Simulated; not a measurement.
**BNH5 radical (built from SMILES B.[NH2]): a reaction path by the nudged elastic band**

What path joins these two structures, and how high does it climb? Both ends were relaxed at PBE0-D4 in triple zeta.

Method: PBE0-D4/def2-SVP, unrestricted; program: unnamed code, Gaussian basis.

## (1) The starting structure

The first end: 7 atoms, charge 0, spin multiplicity 2.

Atoms are counted from 1 here; the program's logs count them from 0.

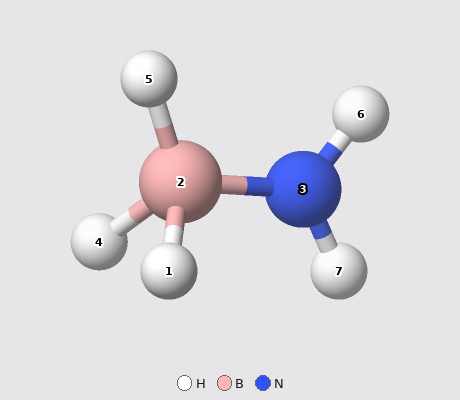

As it starts; hydrogen white, boron pink, nitrogen blue; atoms are numbered from 1 in the order of the file.

As a file:

```
H     0.12308   -1.48653   -0.23671
B    -0.28479   -0.31013   -0.40549
N     0.23892    0.54790    0.63198
H     0.48793   -0.30866   -1.39567
H    -1.45139   -0.19171   -0.65188
H    -0.31896    1.21676    1.13895
H     1.20521    0.53237    0.91893
```

The second end:

```
H     0.74076   -0.74450    0.95506
B    -0.43124   -0.27188   -0.81612
N     0.20877    0.05280    0.62093
H     0.40400   -0.70068   -1.56268
H    -1.23299    0.56691   -1.12012
H    -0.52541    0.23661    1.29735
H     0.83612    0.86075    0.62567
```

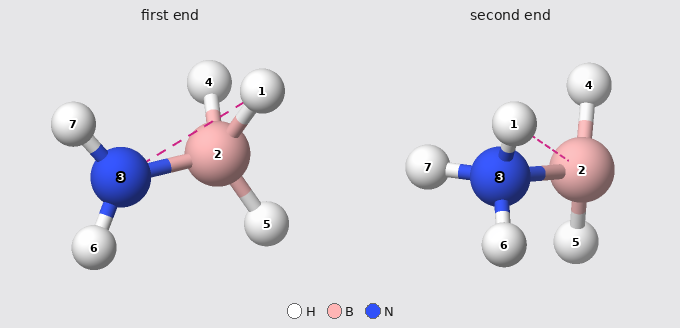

The two ends; dashed lines mark the contacts that form or break.

## (2) The band at PBE0-D4/def2-SVP

The input, neb/in.yaml:

```yaml
crystal:
  periodic: [false, false, false]
  atoms:
    - {symbol: H, position_ang: [0.123079, -1.486533, -0.236706]}
    - {symbol: B, position_ang: [-0.284794, -0.310129, -0.405494]}
    - {symbol: N, position_ang: [0.238920, 0.547896, 0.631980]}
    - {symbol: H, position_ang: [0.487931, -0.308658, -1.395675]}
    - {symbol: H, position_ang: [-1.451388, -0.191706, -0.651876]}
    - {symbol: H, position_ang: [-0.318960, 1.216757, 1.138947]}
    - {symbol: H, position_ang: [1.205211, 0.532374, 0.918926]}
basis:
  gaussian: {orbitals: def2-SVP}
magnetization: {spin_polarized: true, initial_magnetization: 1}
hamiltonian: {xc: pbe0, dispersion: d4}
neb:
  images: 5
  climbing: true
  max_iterations: 40
  initial_path: idpp
  final_atoms:
    - {symbol: H, position_ang: [0.740761, -0.744499, 0.955063]}
    - {symbol: B, position_ang: [-0.431244, -0.271880, -0.816121]}
    - {symbol: N, position_ang: [0.208765, 0.052796, 0.620932]}
    - {symbol: H, position_ang: [0.403996, -0.700683, -1.562677]}
    - {symbol: H, position_ang: [-1.232988, 0.566906, -1.120117]}
    - {symbol: H, position_ang: [-0.525411, 0.236613, 1.297351]}
    - {symbol: H, position_ang: [0.836122, 0.860747, 0.625669]}
```

Command:

```console
$ dft run in.yaml --threads 2 --pin off --events-out ev --progress --plain --max-ram 4352MiB
```

The program printed:

```text
Functional definition: PBE0
  name "PBE0"
  cite "Adamo & Barone, J. Chem. Phys. 110, 6158 (1999) doi:10.1063/1.478522"
  cite "Perdew, Burke & Ernzerhof, Phys. Rev. Lett. 77, 3865 (1996) doi:10.1103/PhysRevLett.77.3865"
  parent pbe
  parameter a = 0.25
  parameter kappa = 0.804
  parameter beta = 0.06672455060314922
  exchange = (1 - a)*pbe_x(kappa = kappa, mu = beta*pi^2/3) + a*exact_x
  correlation = pbe_c(beta = beta)
596 factors; integrals over basis functions are off by at most 4.1e-4 eV
mean field evaluation 1: about -2238.0451 eV, gradient 2.9e1 eV
mean field evaluation 2: about -2235.4420 eV, gradient 3.7e1 eV
mean field evaluation 4: about -2241.8662 eV, gradient 1.2e0 eV
mean field evaluation 8: about -2241.9000 eV, gradient 1.8e-2 eV
mean field evaluation 16: about -2241.9000 eV, gradient 4.2e-5 eV
mean field -2241.89997050 eV, -82.3883043015 hartree, gradient 4.2e-5 eV, S^2 0.757849; 0 other end points of the search recorded, 0 dependent functions left out
the calculation of the forces begins
reference -2241.89999280 eV, -82.3883051209 hartree; 9, 8 occupied and 44, 45 virtual orbitals, 596 factors
[... from here to the last solve, the lines of the solves are left out (118 solves) ...]
WARN: NEB end point (image 0): max|allowed force component| = 3.002e-1 eV/Å (the criterion of neb.relax_end_points is 1.000e-2). That is over neb.f_tol: it is no minimum, so the barrier can be far off. Relax it first
WARN: NEB end point (image 6): max|allowed force component| = 2.737e-1 eV/Å (the criterion of neb.relax_end_points is 1.000e-2). That is over neb.f_tol: it is no minimum, so the barrier can be far off. Relax it first
NEB iter   1: max|band force component| = 4.304e0 eV/Å  barrier→ = 2.2035 eV  barrier← = 1.8727 eV  Δτ_max = 0.2000 Å  (210 SCF iters)
NEB iter   2: max|band force component| = 2.400e0 eV/Å  barrier→ = 1.4691 eV  barrier← = 1.1384 eV  Δτ_max = 0.2000 Å  (156 SCF iters)
NEB iter   3: max|band force component| = 2.263e0 eV/Å  barrier→ = 1.0255 eV  barrier← = 0.6947 eV  Δτ_max = 0.0817 Å  (153 SCF iters)
NEB iter   4: max|band force component| = 9.301e-1 eV/Å  barrier→ = 0.9901 eV  barrier← = 0.6594 eV  Δτ_max = 0.2000 Å  (152 SCF iters)
NEB iter   5: max|band force component| = 1.106e0 eV/Å  barrier→ = 1.2509 eV  barrier← = 0.9201 eV  Δτ_max = 0.1022 Å  (154 SCF iters)
NEB iter   6: max|band force component| = 7.041e-1 eV/Å  barrier→ = 1.1899 eV  barrier← = 0.8592 eV  Δτ_max = 0.0449 Å  (150 SCF iters)
NEB iter   7: max|band force component| = 8.427e-1 eV/Å  barrier→ = 1.1767 eV  barrier← = 0.8460 eV  CI = image 3  Δτ_max = 0.0957 Å  (132 SCF iters)
NEB iter   8: max|band force component| = 3.169e-1 eV/Å  barrier→ = 1.1133 eV  barrier← = 0.7826 eV  CI = image 3  Δτ_max = 0.0708 Å  (145 SCF iters)
NEB iter   9: max|band force component| = 2.649e-1 eV/Å  barrier→ = 1.1210 eV  barrier← = 0.7902 eV  CI = image 3  Δτ_max = 0.0991 Å  (146 SCF iters)
NEB iter  10: max|band force component| = 3.305e-1 eV/Å  barrier→ = 1.1140 eV  barrier← = 0.7832 eV  CI = image 3  Δτ_max = 0.0492 Å  (141 SCF iters)
NEB iter  11: max|band force component| = 3.695e-1 eV/Å  barrier→ = 1.1143 eV  barrier← = 0.7836 eV  CI = image 3  Δτ_max = 0.0501 Å  (139 SCF iters)
NEB iter  12: max|band force component| = 3.123e-1 eV/Å  barrier→ = 1.1126 eV  barrier← = 0.7819 eV  CI = image 3  Δτ_max = 0.0962 Å  (124 SCF iters)
NEB iter  13: max|band force component| = 3.541e-1 eV/Å  barrier→ = 1.1125 eV  barrier← = 0.7818 eV  CI = image 3  Δτ_max = 0.0499 Å  (126 SCF iters)
NEB iter  14: max|band force component| = 2.270e-1 eV/Å  barrier→ = 1.1125 eV  barrier← = 0.7817 eV  CI = image 3  Δτ_max = 0.0079 Å  (119 SCF iters)
NEB iter  15: max|band force component| = 9.481e-2 eV/Å  barrier→ = 1.1124 eV  barrier← = 0.7817 eV  CI = image 3  Δτ_max = 0.0042 Å  (103 SCF iters)
596 factors; integrals over basis functions are off by at most 1.4e-3 eV
mean field -2240.85469016 eV, -82.3498909575 hartree, gradient 8.1e-6 eV, S^2 0.754946; 0 other end points of the search recorded, 0 dependent functions left out
the calculation of the forces begins
reference -2240.85471352 eV, -82.3498918161 hartree; 9, 8 occupied and 44, 45 virtual orbitals, 596 factors
NEB iter  16: max|band force component| = 4.948e-2 eV/Å  barrier→ = 1.1124 eV  barrier← = 0.7817 eV  CI = image 3  Δτ_max = 0.0000 Å  (955 SCF iters)
Total energy: -2240.83545155 eV, -82.3491839517 hartree
Atom 0 at     0.051938    -0.973787     0.363532 Å, force     0.001253     0.001376    -0.000053 eV/Å
Atom 1 at    -0.293913    -0.127752    -0.759393 Å, force    -0.000376     0.000672    -0.000855 eV/Å
Atom 2 at     0.270556     0.181084     0.683757 Å, force    -0.002055    -0.001207     0.003091 eV/Å
Atom 3 at     0.534733    -0.085749    -1.634281 Å, force     0.000224    -0.000291     0.000173 eV/Å
Atom 4 at    -1.473747     0.086818    -0.885207 Å, force    -0.000026    -0.000258    -0.000378 eV/Å
Atom 5 at    -0.344804     0.528032     1.413692 Å, force     0.000762     0.000304    -0.000624 eV/Å
Atom 6 at     1.255235     0.391354     0.818002 Å, force     0.000219    -0.000596    -0.001355 eV/Å
Dipole moment:     0.283343     0.199398     0.714383 e Å
```

It took 92 s on 2 threads of Arm Neoverse V1, shared host.

The last band:

```
image  path (Å)  energy (kcal/mol)  H1–N3 (Å)  H1–B2 (Å)
    0      0.00                0.0       2.22       1.26
    1      0.51                0.5       2.15       1.30
    2      1.02                5.3       1.79       1.32
    3      1.53               25.7       1.22       1.45
    4      2.26                7.5       1.03       2.21
    5      2.98                8.4       1.02       2.20
    6      3.71                7.6       1.02       2.18
```

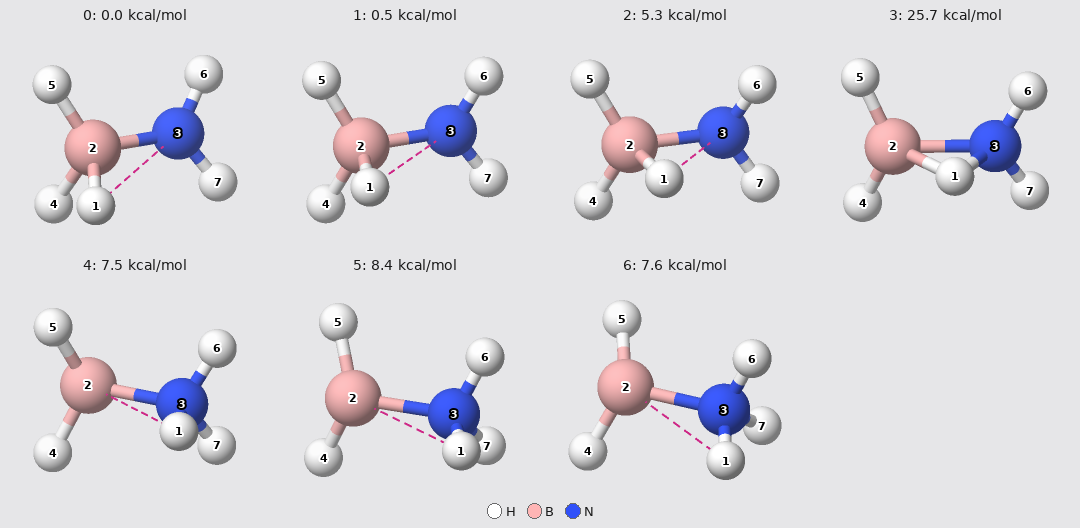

The images of the last band.

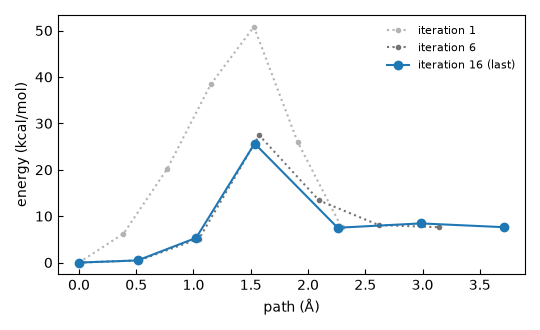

Energy along the path.

The highest image, 3:

```
H     0.0519   -0.9738    0.3635
B    -0.2939   -0.1278   -0.7594
N     0.2706    0.1811    0.6838
H     0.5347   -0.0857   -1.6343
H    -1.4737    0.0868   -0.8852
H    -0.3448    0.5280    1.4137
H     1.2552    0.3914    0.8180
```

## (3) Outcome

| quantity | value |
| --- | --- |
| PBE0-D4/def2-SVP, 16 iterations | highest 25.7 kcal/mol (image 3), last end +7.6 kcal/mol |
| from earlier runs: barrier over the separately found saddle, CCSD(T)/def2-TZVPP | 22.4 kcal/mol |

**Reading.** The highest image lies 25.7 kcal/mol above the first end, and it climbed, so it estimates the saddle. The ends are not quite minima at this level (largest force component 0.30 eV/Å), so the heights are unreliable: relaxing the first end would lower it and raise the barrier above it. The highest image is 3.3 kcal/mol above the CCSD(T) barrier in triple zeta, which comes from separate runs on the saddle.
